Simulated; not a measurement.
**TiO: altered inputs and their outcomes**

This session on TiO sets out to alter the input in ways that users do by mistake, and trace each outcome to its cause.

Computed with an electronic-structure code (DFT PBEsol, scalar-relativistic, plane waves, PAW, unless a step's input says otherwise).

2 further runs of the same task are left out: 1 for a known fault of the program, 1 set aside as unsound or not needed. Runs told in other sessions of the task aren't counted.

## (1) Starting point

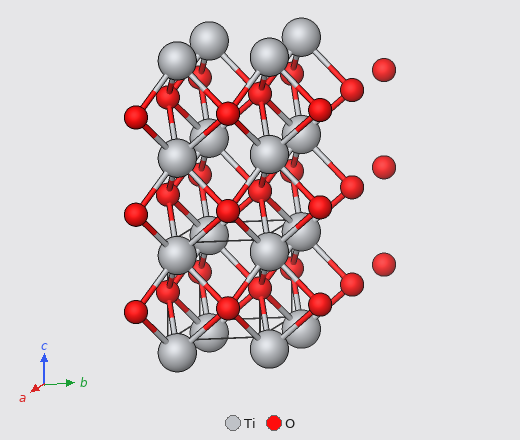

Start, viewed slightly off an axis; titanium light grey, oxygen red. 2×2×3 cells are drawn. Atoms on the faces are drawn again on the opposite ones.

Structure file:

```
Ti O
1.0
     3.03100    0.00000    0.00000
    -1.51550    2.62492    0.00000
     0.00000    0.00000    3.23770
Ti O
1 1
Cartesian
  1.5155 0.8750 0.0000
  0.0000 0.0000 1.6188
```

Source of the structure: the Crystallography Open Database. It is taken as it stands there.

## (2) The base input

Contents of input.yaml:

```yaml
crystal:
  lattice:
    - [3.0309987015, 0.0, 0.0]
    - [-1.5154993507, 2.6249218743, 0.0]
    - [0.0, 0.0, 3.2377]
  atoms:
    - { symbol: Ti, position: [0.6666666667, 0.3333333333, 0.0] }
    - { symbol: O, position: [0.0, 0.0, 0.5] }
basis:
  ecutwfc: 420
kpoints:
  mp_grid: { grid: [18, 18, 14] }
hamiltonian:
  xc: pbesol
scf:
  occupations: { method: gaussian, width: 0.1 }
output:
  forces: true
  stress: true
  eigenvalues: true
  populations: true
  write_density: true
  write_potential: true
  elf: true
  volumetric_format: npy
```

It was run beforehand and gave: -1518.0869 eV/atom at zero smearing, pressure -40.40 GPa, largest force 0.000 eV/Å, no gap on the mesh, in 6 SCF cycles and 12 s.

Besides its fault, a trial may differ from the base in small things (no populations, a cap on cycles, a coarser mesh, a wider smearing) that keep it short.

## (3) Trial 1

Contents of input.yaml:

```yaml
crystal:
  lattice:
    - [3.0309987015, 0.0, 0.0]
    - [-1.5154993507, 2.6249218743, 0.0]
    - [0.0, 0.0, 3.2377]
  atoms:
    - { symbol: Ti, position: [1.5155, 0.875, 0.0] }
    - { symbol: O, position: [0.0, 0.0, 1.6188] }
basis:
  ecutwfc: 420
kpoints:
  mp_grid: { grid: [6, 6, 6] }
hamiltonian:
  xc: pbesol
scf:
  occupations: { method: gaussian, width: 0.1 }
  max_iter: 91
output:
  forces: true
  stress: true
  eigenvalues: true
```

The run is started by

```
> dft run input.yaml --threads 1 --pin off --max-ram 2560MiB --backend cpu --events-out ev --progress --plain --runs-dir out
```

What it wrote, shortened:

```text
Warning: RAYON_NUM_THREADS=1 ignored (pool sized by the plan → 1); use --threads N
[...]
Pseudopotentials: kind: paw
Pseudopotential: Ti, paw, valence charge 12, recommended cutoff 420 eV (normal), Ti.paw
Pseudopotential: O, paw, valence charge 6, recommended cutoff 420 eV (normal), O.paw
Functional definition: PBEsol
[...]
Crystal: 2 atoms, lattice volume = 25.760 Å³
Basis set: ecut = 420 eV, 503 PW (Γ), exchange–correlation on 48×48×48 points (8 copies of the dense FFT grid, shifted against one another)
Bands: 13, of which v1, the nominal top of the filled ones, is band 9 counted from 1 (8 counted from 0)
Symmetry: 1 space group operations
Space group: P1 (ITA 1), of the structure as read, at distance tolerance 3.0e-5 Å
k-points: 112 of 216 (time reversal used)
[...]
SCF iter   1: F=—  HF=-3035.716668 eV  |F-HF|=—  |Δ(HF+E_count)|=         —  Δρ=1.63e-2  dr2=4.99e-2  ethr=1.77e-3  ⟨swp⟩=4.3  Hψ=7365  notcnv=0
[...]
SCF iter   6: F=-3035.702599 eV  HF=-3035.702599 eV  |F-HF|=2.68e-9  |Δ(HF+E_count)|=   7.40e-8  Δρ=7.26e-6  dr2=9.22e-9  ethr=5.56e-10  ⟨swp⟩=4.7  Hψ=5411  notcnv=0
[...]
SCF converged after 6 iterations
Free energy (F): -3035.702599 eV
[...]
E sigma→0 (E₀):  -3035.698541 eV
Entropy (-TS):   -0.008116 eV (-4.058 meV/atom)
Fermi energy:    11.855459 eV
[...]
--- Forces (eV/Å), atoms counted from 1 ---
  atom   1  Ti    -1.26489509    -0.62044623     1.49681087
  atom   2  O      1.26489174     0.62044188    -1.49691543
[...]
--- Stress (GPa, compression-positive) ---
      -21.994316       2.130306     -12.908386
        2.130308      -4.587180      -5.922657
      -12.908378      -5.922654     -14.965393
  P = ⅓ Tr σ = -13.8490 GPa (-138.490 kbar)
--- Band table (eV; the first three rows and the last of 112) ---
  k-point 0: bands = ["-45.6782", "-22.2158", "-21.9087", "-21.6842", "-8.1584", "6.0213", "6.7762", "7.6070", "10.0724", "11.9631", "12.6368", "13.5179", "13.7276"]
[...]
```

Wall time 4.3 s (1 thread of Intel Xeon Platinum 8259CL at 2.50GHz (Skylake/Cascade Lake), shared host); peak memory 0.4 GiB.

Cause: The run ends without an error, yet its numbers are not those of the crystal and state that were meant. The fault is Cartesian positions typed as fractional ones. The positions, taken modulo the cell, no longer form the crystal. It gives an energy at zero smearing 238 meV per atom above the sound run's, a pressure of -13.8 GPa against -40.4 and a largest force of 2.06 eV/Å against 0.00. Remedy: fractional positions.

## (4) Trial 2

Contents of input.yaml:

```yaml
crystal:
  lattice:
    - [3.0309987015, 0.0, 0.0]
    - [-1.5154993507, 2.6249218743, 0.0]
    - [0.0, 0.0, 3.2377]
  atoms:
    - { symbol: Ti, position: [0.6465867432, 0.3285500239, -0.0039764974] }
    - { symbol: O, position: [0.0695383463, 0.0278028504, 0.5587958749] }
basis:
  ecutwfc: 420
kpoints:
  mp_grid: { grid: [6, 6, 6] }
hamiltonian:
  xc: pbesol
scf:
  occupations: { method: gaussian, width: 0.1 }
output:
  forces: true
  stress: true
  eigenvalues: true
relax:
  adjacent_minimum: "off"
  f_tol: 0.005
  max_steps: 2
  cell: { stress_tol: 0.05 }
```

The run is started by

```
> dft run input.yaml --threads 1 --pin off --max-ram 2560MiB --backend cpu --events-out ev --progress --plain --runs-dir out
```

What it wrote:

```text
Warning: RAYON_NUM_THREADS=1 ignored (pool sized by the plan → 1); use --threads N
Engine: dft, x86_64-unknown-linux-gnu
Pseudopotentials: kind: paw
Pseudopotential: Ti, paw, valence charge 12, recommended cutoff 420 eV (normal), Ti.paw
Pseudopotential: O, paw, valence charge 6, recommended cutoff 420 eV (normal), O.paw
Functional definition: PBEsol
  exchange = pbesol_x
  correlation = pbesol_c
Crystal: 2 atoms, lattice volume = 25.760 Å³
Basis set: ecut = 420 eV, 503 PW (Γ), exchange–correlation on 48×48×48 points (8 copies of the dense FFT grid, shifted against one another)
Bands: 13, of which v1, the nominal top of the filled ones, is band 9 counted from 1 (8 counted from 0)
Symmetry: 1 space group operations
Space group: P1 (ITA 1), of the structure as read, at distance tolerance 3.0e-5 Å
k-points: 112 of 216 (time reversal used)
Non-local potential: Ti, projectors of the file, l = 0: 3, l = 1: 2, l = 2: 3, l = 3: 1
Non-local potential: O, projectors of the file, l = 0: 2, l = 1: 2, l = 2: 1
PAW form: soft (Blöchl's): semilocal exchange-correlation on the pseudo side does not see the compensation charge
PAW frozen core: Ti, regenerated for the run's functional, and the local potential with it (the file was generated under x = pbe(κ = 0.804, μ = 0.2195149727645171), c = pbe(β = 0.06672455060314922))
PAW frozen core: O, regenerated for the run's functional, and the local potential with it (the file was generated under x = pbe(κ = 0.804, μ = 0.2195149727645171), c = pbe(β = 0.06672455060314922))
PAW one-centre angular grid: Ti, 590 points (default); XC on 64 Gauss nodes
PAW one-centre angular grid: O, 110 points (default); XC on 64 Gauss nodes
Initial density: superposition of atomic densities (neutral atoms: chi_scale 0, normalization atom), corrected by the library's trained network
Initial wavefunctions: pseudopotential atomic-orbital guess
Functional: x = pbesol(κ = 0.804, μ = 0.12345679012345678), c = pbesol(β = 0.046)
SCF iter   1: F=—  HF=-3036.138137 eV  |F-HF|=—  |Δ(HF+E_count)|=         —  Δρ=1.72e-2  dr2=5.37e-2  ethr=1.77e-3  ⟨swp⟩=4.2  Hψ=6908  notcnv=0
preconditioner: auto → none  [insulator: Δε(μ)=0.289 eV  Ē_g=8.646 eV  σ=0.100 eV  W_gap=0.96  n_scr=8 (ndim 8)  ℏωp=23.1 eV  f_vac=0.000  D(μ)=0.03/eV (n_scr^D=0)  ε∞_Penn≈8.2]
SCF iter   2: F=—  HF=-3036.124322 eV  |F-HF|=—  |Δ(HF+E_count)|=   1.38e-2  Δρ=3.92e-3  dr2=1.55e-3  ethr=2.98e-4  ⟨swp⟩=2.6  Hψ=3281  notcnv=0
SCF iter   3: F=—  HF=-3036.124326 eV  |F-HF|=—  |Δ(HF+E_count)|=   4.32e-6  Δρ=1.84e-3  dr2=3.28e-4  ethr=8.62e-6  ⟨swp⟩=2.8  Hψ=2357  notcnv=0
SCF iter   4: F=—  HF=-3036.124410 eV  |F-HF|=—  |Δ(HF+E_count)|=   8.42e-5  Δρ=1.43e-4  dr2=2.82e-6  ethr=1.82e-6  ⟨swp⟩=1.0  Hψ=1456  notcnv=0
SCF iter   5: F=—  HF=-3036.124403 eV  |F-HF|=—  |Δ(HF+E_count)|=   7.55e-6  Δρ=3.46e-5  dr2=1.12e-7  ethr=1.57e-8  ⟨swp⟩=2.2  Hψ=2136  notcnv=0
SCF iter   6: F=-3036.124403 eV  HF=-3036.124403 eV  |F-HF|=6.63e-10  |Δ(HF+E_count)|=   3.85e-8  Δρ=7.18e-6  dr2=5.36e-9  ethr=5.56e-10  ⟨swp⟩=3.9  Hψ=4203  notcnv=0
SCF 1 converged in 6 iterations: F = -3036.124403 eV  dr2 = 5.36e-9
relax step   1: F+E_penalty+E_count = -3036.12440292 eV  Δ(F+E_penalty+E_count) = +0.000e0 eV  max|allowed force component| = 4.504e-1 eV/Å  Δτ_max = 0.0000 Å  P = -34.883 GPa  Ω = 25.760 Å³  (6 SCF iters, dr2 threshold 1.00e-7 eV, accepted)
Crystal: 2 atoms, lattice volume = 22.883 Å³
Basis set: ecut = 420 eV, 439 PW (Γ), exchange–correlation on 48×48×48 points (8 copies of the dense FFT grid, shifted against one another)
Initial density: handed on by an earlier stage of this run
Initial wavefunctions: those handed on with the density
iter 1 solved again at ethr=1.93e-4 eV; its pass at ethr=3.10e-3 eV (dr2=3.47e-2 eV) is discarded
SCF iter   1: F=—  HF=-3036.795889 eV  |F-HF|=—  |Δ(HF+E_count)|=         —  Δρ=1.23e-2  dr2=3.45e-2  ethr=1.93e-4  ⟨swp⟩=1.0  Hψ=8897  notcnv=0
preconditioner: auto → none  [insulator: Δε(μ)=0.233 eV  Ē_g=9.326 eV  σ=0.100 eV  W_gap=0.90  n_scr=8 (ndim 8)  ℏωp=24.5 eV  f_vac=0.000  D(μ)=0.03/eV (n_scr^D=0)  ε∞_Penn≈7.9]
SCF iter   2: F=—  HF=-3036.789575 eV  |F-HF|=—  |Δ(HF+E_count)|=   6.31e-3  Δρ=5.01e-3  dr2=5.25e-3  ethr=1.92e-4  ⟨swp⟩=1.0  Hψ=1461  notcnv=0
SCF iter   3: F=—  HF=-3036.788838 eV  |F-HF|=—  |Δ(HF+E_count)|=   7.37e-4  Δρ=9.81e-4  dr2=1.30e-4  ethr=2.92e-5  ⟨swp⟩=2.5  Hψ=2046  notcnv=0
SCF iter   4: F=—  HF=-3036.788818 eV  |F-HF|=—  |Δ(HF+E_count)|=   1.91e-5  Δρ=2.48e-4  dr2=7.67e-6  ethr=7.22e-7  ⟨swp⟩=2.6  Hψ=2385  notcnv=0
SCF iter   5: F=—  HF=-3036.788820 eV  |F-HF|=—  |Δ(HF+E_count)|=   1.47e-6  Δρ=4.93e-5  dr2=1.90e-7  ethr=4.26e-8  ⟨swp⟩=2.0  Hψ=2013  notcnv=0
SCF iter   6: F=—  HF=-3036.788821 eV  |F-HF|=—  |Δ(HF+E_count)|=   1.25e-6  Δρ=9.85e-6  dr2=1.39e-8  ethr=1.06e-9  ⟨swp⟩=2.3  Hψ=2014  notcnv=0
SCF iter   7: F=—  HF=-3036.788821 eV  |F-HF|=—  |Δ(HF+E_count)|=   1.56e-9  Δρ=1.63e-6  dr2=3.81e-10  ethr=7.72e-11  ⟨swp⟩=2.4  Hψ=2139  notcnv=0
SCF iter   8: F=-3036.788821 eV  HF=-3036.788821 eV  |F-HF|=1.82e-12  |Δ(HF+E_count)|=  4.77e-11  Δρ=2.96e-7  dr2=8.10e-12  ethr=1.00e-12  ⟨swp⟩=5.9  Hψ=6084  notcnv=0
SCF 2 converged in 8 iterations: F = -3036.788821 eV  dr2 = 8.10e-12
relax step   2: F+E_penalty+E_count = -3036.78882119 eV  Δ(F+E_penalty+E_count) = -6.644e-1 eV  max|allowed force component| = 6.634e-1 eV/Å  Δτ_max = 0.0356 Å  P = -27.776 GPa  Ω = 22.883 Å³  energy of the carried Pulay correction = +1.006e-2 eV  (8 SCF iters, accepted)
Step failed. What follows is not a result of the run: it is the report of the last solve that finished, which converged after 8 SCF iterations.
Free energy (F): -3036.788821 eV
Harris-Foulkes:  -3036.788821 eV  (|F-HF|=1.82e-12)
Internal energy: -3036.788712 eV  (E = F + TS)
E sigma→0 (E₀):  -3036.788767 eV
Entropy (-TS):   -0.000109 eV (-0.054 meV/atom)
Fermi energy:    13.704558 eV
--- Per-component energies (eV) ---
  E_band       = -148.985515
  E_kinetic    = 443.361176
  E_local      = -1035.352502  (includes V_loc(G=0)·N_el)
  E_nonlocal   = 57.484035
  E_hartree    = 402.385453
  E_xc         = -168.913526
  E_vxc        = -214.214689  (∫ρ·V_xc dr)
  E_paw        = -1174.073729  (= ΣΔE_a)
  E_vpaw       = -205.036516  (= ΣTr[D̂ρ^β])
  E_aug_tail   = 0.002103  (compensation charges beyond the density's cutoff)
  E_ewald      = -1561.856394
  E_core_change = 0.174672  (= ΣΔE_core)
  E_smearing   = -0.000109  (= −TS)
  E_closure    = 0.000000  (closes the sum)
  Σ components = -3036.788821   (vs F -3036.788821, Δ=0.00e0)
--- Forces (eV/Å), atoms counted from 1 ---
  atom   1  Ti     0.66342977     0.30273394     0.60934934
  atom   2  O     -0.66343013    -0.30273409    -0.60934737
  max |Σ_I F_I| component: 1.96e-6 eV/Å
--- Stress (GPa, compression-positive) ---
      -23.885484      -1.157982       4.125989
       -1.157982     -23.771138       1.965612
        4.125989       1.965612     -37.451797
  P = ⅓ Tr σ = -28.3695 GPa (-283.695 kbar)
--- Band table (eV; the first three rows and the last of 112) ---
  k-point 0: bands = ["-43.8779", "-20.2673", "-19.9154", "-19.8928", "-6.7842", "8.5016", "9.0692", "9.1041", "11.5144", "14.1597", "15.0560", "15.1983", "15.5563"]
  k-point 1: bands = ["-43.8718", "-20.3446", "-19.9110", "-19.8866", "-6.6067", "7.4799", "9.1280", "9.2166", "12.2774", "14.1593", "14.7004", "15.3807", "15.5381"]
  k-point 2: bands = ["-43.8594", "-20.4956", "-19.9023", "-19.8745", "-6.2373", "6.1113", "9.0531", "9.5432", "13.2998", "14.0819", "14.1150", "15.1708", "16.0586"]
  k-point 111: bands = ["-43.7783", "-20.4329", "-20.3749", "-19.9834", "-5.7773", "6.6836", "6.8809", "8.2758", "13.0898", "14.8650", "16.0339", "16.1937", "16.7432"]
End of that report.
Error: variable-cell relaxation did not converge after 2 steps: max|allowed force component| = 6.63e-1 eV/Å (threshold 5.0e-3), largest principal stress residual = 3.83e1 GPa on the free part of the cell (threshold 5.0e-2). Raise `relax.max_steps` over both its present limit and 2, loosen the thresholds, or start from a cell closer to the target (`relax.cell.p_target` or `relax.cell.sigma_target`). Where this run's directory can be resumed (`checkpoint.write`), a resume goes on for up to `relax.max_steps` more
```

Wall time 8.9 s (1 thread of Intel Xeon Platinum 8259CL at 2.50GHz (Skylake/Cascade Lake), shared host); peak memory 0.41 GiB.

What went wrong: The run did not converge. The fault is a relaxation cut at too few steps. Forces or stress still stood over their tolerances at the last step allowed. Remedy: more steps.

(Part 1 of 2 ends here.)
